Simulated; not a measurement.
**Single-point calculation, with input and output: BeCo**

The run: single-point calculation of BeCo (Pm-3m, 2 atoms in the cell). Method and program: DFT PBEsol, scalar-relativistic, plane waves, PAW, spin-polarised.

The structure derives from an entry of the Crystallography Open Database. It belongs to a series of runs on one base structure; here: volume × 0.98, shape and atoms relaxed. Figures and captions count atoms from 1; the log counts them from 0 in places.

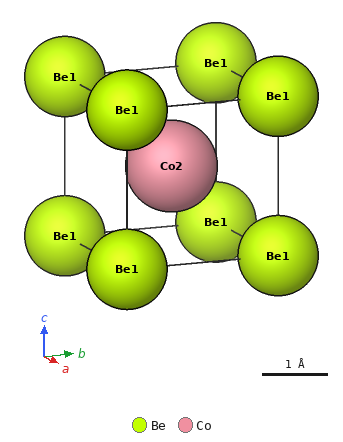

The structure as given in the input (spheres-only view of the cell of the calculation, seen slightly off an axis; atoms are numbered from 1 in the order of the input). An atom can appear more than once, as a periodic image.

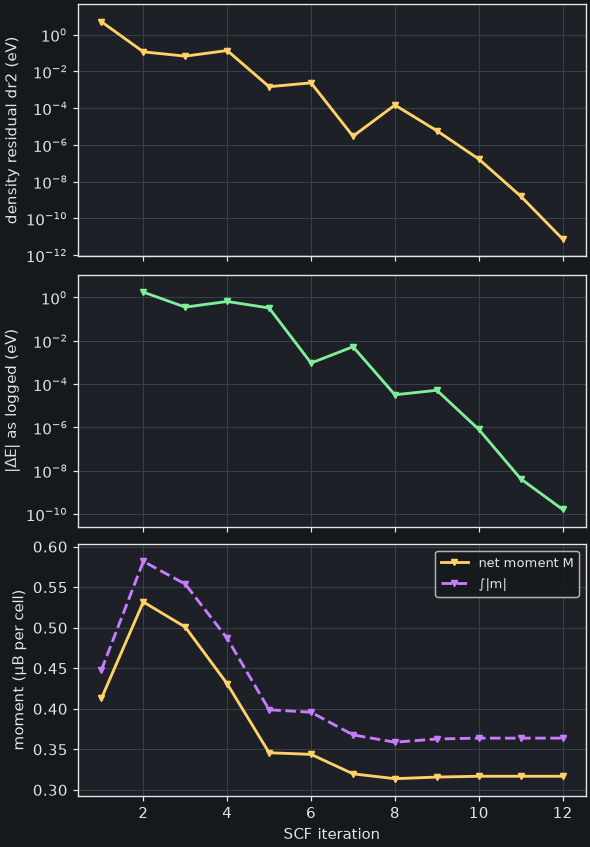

Convergence of the self-consistent field: density residual dr2, size of the energy change and magnetic moment against the SCF iteration. The residual falls unevenly and jumps up by a factor of two or more 2 times on the way down. The net moment goes from 0.4 to 0.3 μB per cell.

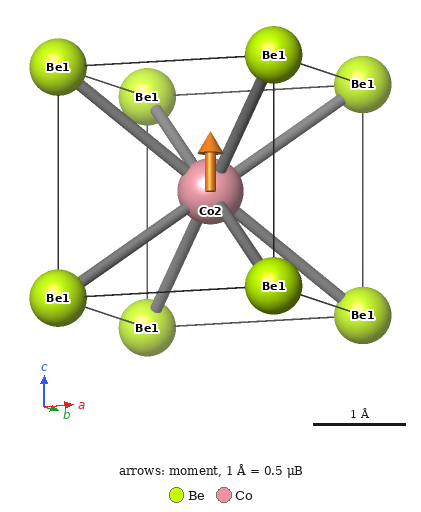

Magnetic moments of the sites as orange arrows (ball-and-stick view of the cell of the calculation, seen at an oblique angle; atoms are numbered from 1 in the order of the input); small moments hardly show. The run is collinear, so the axis drawn is arbitrary. Site moments: Co2 (0.33 μB). They are counted near the atoms and needn't add up to the moment of the cell.

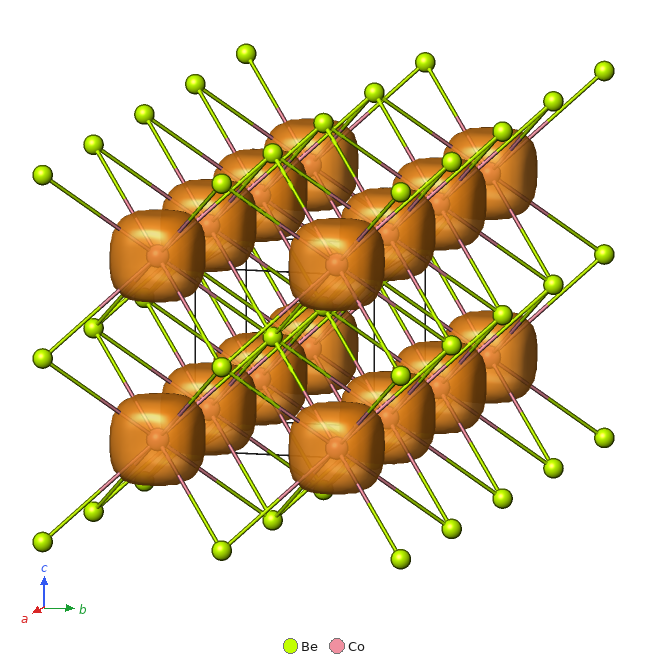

Isosurface of the spin density (up minus down) at +0.05 e/Å³ (orange), seen slightly off an axis. Sticks mark near contacts. The outline is the cell set on symmetry axes. The cell of the calculation (2 atoms) carries 0.3 μB net. Core electrons are frozen (PAW), so the fields are smoothed inside the atomic spheres.

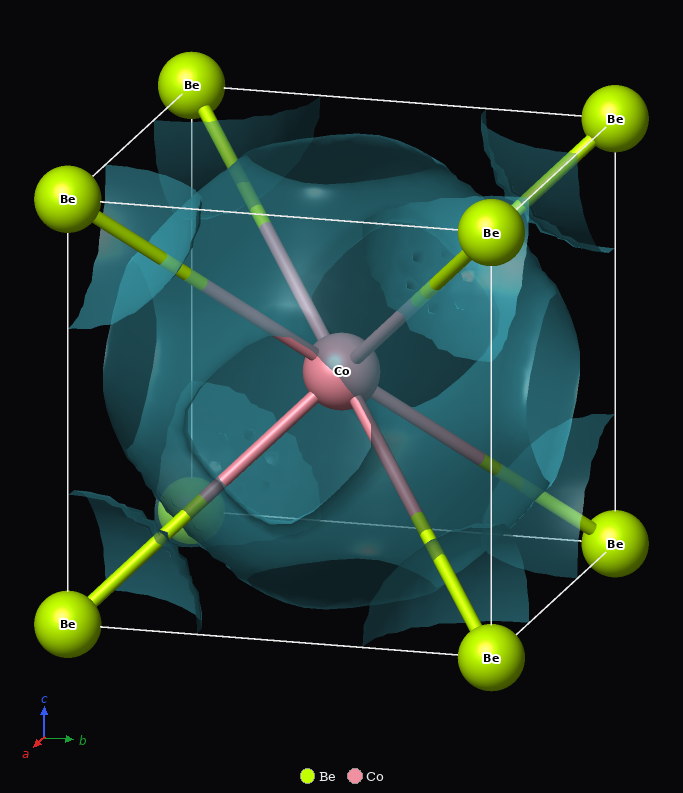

Isosurface of the electron localisation function at 0.4 (cyan), seen slightly off an axis. Only the valence region is drawn (cores and ρ < 0.01 e/Å³ removed). Sticks mark near contacts. The outline is the cell set on symmetry axes. Values along the shortest contacts: Be–Co (2.21 Å): the ELF is about 0.30 at the midpoint (no localised pair between them).

The input that produced these results follows, with the program's output.

### Input
```yaml
crystal:
  lattice:
    - [2.5490385911, 0.0, 0.0]
    - [0.0, 2.5490385911, 0.0]
    - [0.0, 0.0, 2.5490385911]
  atoms:
    - { symbol: Be, position: [0.0, 0.0, 0.0] }
    - { symbol: Co, position: [0.5, 0.5, 0.5], spin: 0.39 }
basis:
  ecutwfc: 420
kpoints:
  mp_grid: { grid: [16, 16, 16] }
hamiltonian:
  xc: pbesol
scf:
  occupations: { method: gaussian, width: 0.2 }
output:
  forces: true
  stress: true
  eigenvalues: true
  populations: true
  write_density: true
  write_potential: true
  elf: true
  volumetric_format: npy
magnetization:
  spin_polarized: true
```

Run as:
```bash
dft run input.yaml --threads 1 --pin off --max-ram 3072MiB --backend cpu --events-out ev --progress --plain --runs-dir out
```

### Output
```
Engine: dft, aarch64-unknown-linux-gnu
Pseudopotentials: kind: paw
Pseudopotential: Be, paw, valence charge 2, recommended cutoff 420 eV (normal), Be.paw
Pseudopotential: Co, paw, valence charge 17, recommended cutoff 420 eV (normal), Co.paw
Functional definition: PBEsol
  exchange = pbesol_x
  correlation = pbesol_c
Crystal: 2 atoms, lattice volume = 16.563 Å³
Basis set: ecut = 420 eV, 341 PW (Γ), exchange–correlation on 36×36×36 points (8 copies of the dense FFT grid, shifted against one another)
Bands: 14, of which v1, the nominal top of the filled ones, is band 10 counted from 1 (9 counted from 0)
Symmetry: 48 space group operations
Space group: Pm-3m (ITA 221), of the structure as read, at distance tolerance 2.5e-5 Å
Magnetic group: BNS 221.92 (UNI 1594), of the structure as read, at distance tolerance 2.5e-5 Å
k-points: 165 of 4096
Non-local potential: Be, projectors of the file, l = 0: 2, l = 1: 2, l = 2: 1
Non-local potential: Co, projectors of the file, l = 0: 3, l = 1: 2, l = 2: 3, l = 3: 1
PAW form: soft (Blöchl's): semilocal exchange-correlation on the pseudo side does not see the compensation charge
PAW frozen core: Be, regenerated for the run's functional, and the local potential with it (the file was generated under x = pbe(κ = 0.804, μ = 0.2195149727645171), c = pbe(β = 0.06672455060314922))
PAW frozen core: Co, regenerated for the run's functional, and the local potential with it (the file was generated under x = pbe(κ = 0.804, μ = 0.2195149727645171), c = pbe(β = 0.06672455060314922))
PAW one-centre angular grid: Be, 110 points (default); XC on 64 Gauss nodes
PAW one-centre angular grid: Co, 590 points (default); XC on 64 Gauss nodes
Initial density: superposition of atomic densities (chi_scale 0.1, normalization cell)
Starting moments: Σ|m| = 0.39 μB on 1 of 2 sites
Initial wavefunctions: pseudopotential atomic-orbital guess
Functional: x = pbesol(κ = 0.804, μ = 0.12345679012345678), c = pbesol(β = 0.046)
SCF iter   1: F=—  HF=-5184.420849 eV  |F-HF|=—  |Δ(HF+E_count)|=         —  Δρ=1.17e-1 (↑9.97e-2 ↓1.17e-1)  dr2=5.06e0  dr2_m=1.54e-2  M=0.413 μB ∫|m|=0.448 μB  β_m=0.30  ethr=3.10e-3  ⟨swp⟩=4.4  Hψ=22411  notcnv=0
Mixer restart at iter 1: flushing history
preconditioner: auto → none  [metal: Δε(μ)=0.012 eV  Ē_g=9.994 eV  σ=0.200 eV  W_gap=0.03  n_scr=6 (ndim 8)  ℏωp=30.3 eV  f_vac=0.000  D(μ)=1.96/eV (n_scr^D=26)  sad-step TF]
SCF iter   2: F=—  HF=-5182.656960 eV  |F-HF|=—  |Δ(HF+E_count)|=    1.76e0  Δρ=3.23e-2 (↑2.42e-2 ↓3.23e-2)  dr2=1.16e-1  dr2_m=8.85e-2  M=0.532 μB ∫|m|=0.582 μB  β_m=0.32  ethr=3.10e-3  ⟨swp⟩=2.0  Hψ=11855  notcnv=0  defer=35
SCF iter   3: F=—  HF=-5183.015425 eV  |F-HF|=—  |Δ(HF+E_count)|=   3.58e-1  Δρ=2.93e-2 (↑2.93e-2 ↓7.47e-3)  dr2=6.77e-2  dr2_m=2.46e-2  M=0.501 μB ∫|m|=0.554 μB  β_m=0.46  ethr=6.13e-4  ⟨swp⟩=2.8  Hψ=8432  notcnv=0  defer=36
SCF iter   4: F=—  HF=-5183.669218 eV  |F-HF|=—  |Δ(HF+E_count)|=   6.54e-1  Δρ=1.75e-2 (↑1.69e-2 ↓1.75e-2)  dr2=1.37e-1  dr2_m=1.19e-4  M=0.431 μB ∫|m|=0.487 μB  β_m=0.73  ethr=3.56e-4  ⟨swp⟩=2.0  Hψ=9325  notcnv=0  defer=35
SCF iter   5: F=—  HF=-5183.996056 eV  |F-HF|=—  |Δ(HF+E_count)|=   3.27e-1  Δρ=5.38e-3 (↑2.59e-3 ↓5.38e-3)  dr2=1.47e-3  dr2_m=2.34e-3  M=0.346 μB ∫|m|=0.399 μB  β_m=0.72  ethr=3.56e-4  ⟨swp⟩=2.0  Hψ=10511  notcnv=0  defer=27
SCF iter   6: F=—  HF=-5183.995118 eV  |F-HF|=—  |Δ(HF+E_count)|=   9.37e-4  Δρ=4.64e-3 (↑1.03e-3 ↓4.64e-3)  dr2=2.38e-3  dr2_m=1.09e-3  M=0.344 μB ∫|m|=0.396 μB  β_m=0.86  ethr=7.75e-6  ⟨swp⟩=1.0  Hψ=5816  notcnv=0  defer=25
SCF iter   7: F=—  HF=-5184.000438 eV  |F-HF|=—  |Δ(HF+E_count)|=   5.32e-3  Δρ=1.10e-3 (↑9.18e-4 ↓1.10e-3)  dr2=2.97e-6  dr2_m=1.53e-4  M=0.320 μB ∫|m|=0.368 μB  β_m=0.93  ethr=7.75e-6  ⟨swp⟩=2.2  Hψ=7036  notcnv=0  defer=17
SCF iter   8: F=—  HF=-5184.000406 eV  |F-HF|=—  |Δ(HF+E_count)|=   3.21e-5  Δρ=7.84e-4 (↑3.69e-4 ↓7.84e-4)  dr2=1.48e-4  dr2_m=7.37e-6  M=0.314 μB ∫|m|=0.359 μB  β_m=0.94  ethr=1.56e-8  ⟨swp⟩=2.5  Hψ=8520  notcnv=0  defer=14
SCF iter   9: F=—  HF=-5184.000458 eV  |F-HF|=—  |Δ(HF+E_count)|=   5.20e-5  Δρ=2.16e-4 (↑3.02e-5 ↓2.16e-4)  dr2=5.92e-6  dr2_m=1.78e-6  M=0.316 μB ∫|m|=0.363 μB  β_m=0.93  ethr=1.56e-8  ⟨swp⟩=2.4  Hψ=8178  notcnv=0  defer=17
SCF iter  10: F=—  HF=-5184.000458 eV  |F-HF|=—  |Δ(HF+E_count)|=   8.12e-7  Δρ=2.01e-5 (↑2.01e-5 ↓1.66e-5)  dr2=1.70e-7  dr2_m=5.87e-10  M=0.317 μB ∫|m|=0.364 μB  β_m=0.95  ethr=1.56e-8  ⟨swp⟩=2.1  Hψ=6672  notcnv=0  defer=17
SCF iter  11: F=—  HF=-5184.000458 eV  |F-HF|=—  |Δ(HF+E_count)|=   4.24e-9  Δρ=3.84e-6 (↑3.84e-6 ↓8.38e-7)  dr2=1.62e-9  dr2_m=4.73e-10  M=0.317 μB ∫|m|=0.364 μB  β_m=0.97  ethr=8.93e-10  ⟨swp⟩=2.3  Hψ=5832  notcnv=0  defer=17
SCF iter  12: F=-5184.000458 eV  HF=-5184.000458 eV  |F-HF|=0.00e0  |Δ(HF+E_count)|=  1.63e-10  Δρ=7.66e-7 (↑4.93e-7 ↓7.66e-7)  dr2=7.57e-12  dr2_m=5.99e-11  M=0.317 μB ∫|m|=0.364 μB  ethr=8.50e-12  ⟨swp⟩=4.9  Hψ=21514  notcnv=0
SCF 1 converged in 12 iterations: F = -5184.000458 eV  dr2 = 7.57e-12
  greatest PAW one-centre occupation: 1.000 electrons in one spin orbital (limit 2), on the Co atom at site 1 (counted from 0), in its partial waves of l = 1
the search or the solves at the SCF's close seem to have found levels that the self-consistency loop had missed (the run counts 1). By its estimate they hold under 1e-12 electrons; where the run keeps them, the occupations were computed again with them
SCF converged after 12 iterations
Magnetization: 0.3171 μB (9.6585 up, 9.3415 down)
Absolute magnetization: 0.3636 μB (∫|ρ↑−ρ↓|, with the PAW one-centre terms)
Spin contamination: 0.0024 ħ² per cell (⟨S²⟩ above its minimum at these occupations)
Per-site moments (μB) at R_I (Å): [(-0.014189052427874618, 0.9106070222367912), (0.33206444863313056, 0.9106070222367912)]
Free energy (F): -5184.000458 eV
Harris-Foulkes:  -5184.000458 eV  (|F-HF|=0.00e0)
Internal energy: -5183.964347 eV  (E = F + TS)
E sigma→0 (E₀):  -5183.982403 eV
Entropy (-TS):   -0.036112 eV (-18.056 meV/atom)
Fermi energy:    15.483948 eV
--- Per-component energies (eV) ---
  E_band       = -267.784145
  E_kinetic    = 480.807826
  E_local      = -3315.728241  (includes V_loc(G=0)·N_el)
  E_nonlocal   = 460.508823
  E_hartree    = 1412.713890
  E_xc         = -179.471217
  E_vxc        = -228.088602  (∫ρ·V_xc dr)
  E_paw        = -1540.860468  (= ΣΔE_a)
  E_vpaw       = -490.712030  (= ΣTr[D̂ρ^β])
  E_aug_tail   = 0.000092  (compensation charges beyond the density's cutoff)
  E_ewald      = -2502.133003
  E_core_change = 0.197951  (= ΣΔE_core)
  E_smearing   = -0.036112  (= −TS)
  E_closure    = 0.000000  (closes the sum)
  Σ components = -5184.000458   (vs F -5184.000458, Δ=0.00e0)
--- Forces (eV/Å), atoms counted from 1 ---
  atom   1  Be    -0.00000000     0.00000000     0.00000000
  atom   2  Co     0.00000000     0.00000000     0.00000000
  max |Σ_I F_I| component: 8.41e-30 eV/Å
--- Stress (GPa, compression-positive) ---
        4.476367       0.000000       0.000000
        0.000000       4.476367       0.000000
        0.000000      -0.000000       4.476367
  P = ⅓ Tr σ = 4.4764 GPa (44.764 kbar)
--- Band table (eV; the first three rows and the last of 330) ---
  k-point 0 ↑: bands = ["-78.9190", "-42.2773", "-42.2773", "-42.2773", "5.5734", "12.4543", "12.4543", "15.2958", "15.2958", "15.2958", "23.4348", "23.4348", "23.4348", "31.2061"]
  k-point 1 ↑: bands = ["-78.9185", "-42.2828", "-42.2768", "-42.2768", "5.6561", "12.4657", "12.4734", "15.2339", "15.2339", "15.2999", "22.9675", "23.5759", "23.5759", "31.2065"]
  k-point 2 ↑: bands = ["-78.9169", "-42.2986", "-42.2754", "-42.2754", "5.9011", "12.4914", "12.5284", "15.0648", "15.0648", "15.3115", "21.8645", "23.9822", "23.9822", "31.2075"]
  k-point 164 ↓: bands = ["-78.4858", "-42.0091", "-42.0091", "-42.0091", "11.4132", "11.4132", "11.4132", "16.4050", "16.4050", "22.4189", "22.4189", "22.4189", "23.2711", "23.2711"]
--- Löwdin populations: 2 sites ---
  site symbol       q [e]    m [muB]
     0     Be      1.0183    -0.0032
     1     Co     17.2415     0.3383
  spilling = 0.038960 (of n_electrons = 19.000000)
```

### Results in brief

```json
{"quantity": "outcome", "value": "converged"}
{"quantity": "space group (tolerance 0.01 Å)", "value": "Pm-3m (221)"}
{"quantity": "electrons treated", "value": "19"}
{"quantity": "free energy", "value": "−5184.0005 eV"}
{"quantity": "Fermi energy", "value": "15.484 eV"}
{"quantity": "gap on the k-point mesh", "value": "none (metallic)"}
{"quantity": "net moment of the cell", "value": "0.32 μB"}
{"quantity": "integrated absolute moment", "value": "0.36 μB"}
{"quantity": "pressure", "value": "4.48 GPa"}
{"quantity": "largest force (length of the vector)", "value": "under 0.001 eV/Å"}
{"quantity": "hardware", "value": "1 thread of Arm Neoverse N1, 24 GiB of memory available, shared host"}
{"quantity": "wall time", "value": "15 s"}
{"quantity": "peak memory", "value": "0.35 GiB"}
```

### Remarks

Results for this metal are sensitive to the k-point mesh.
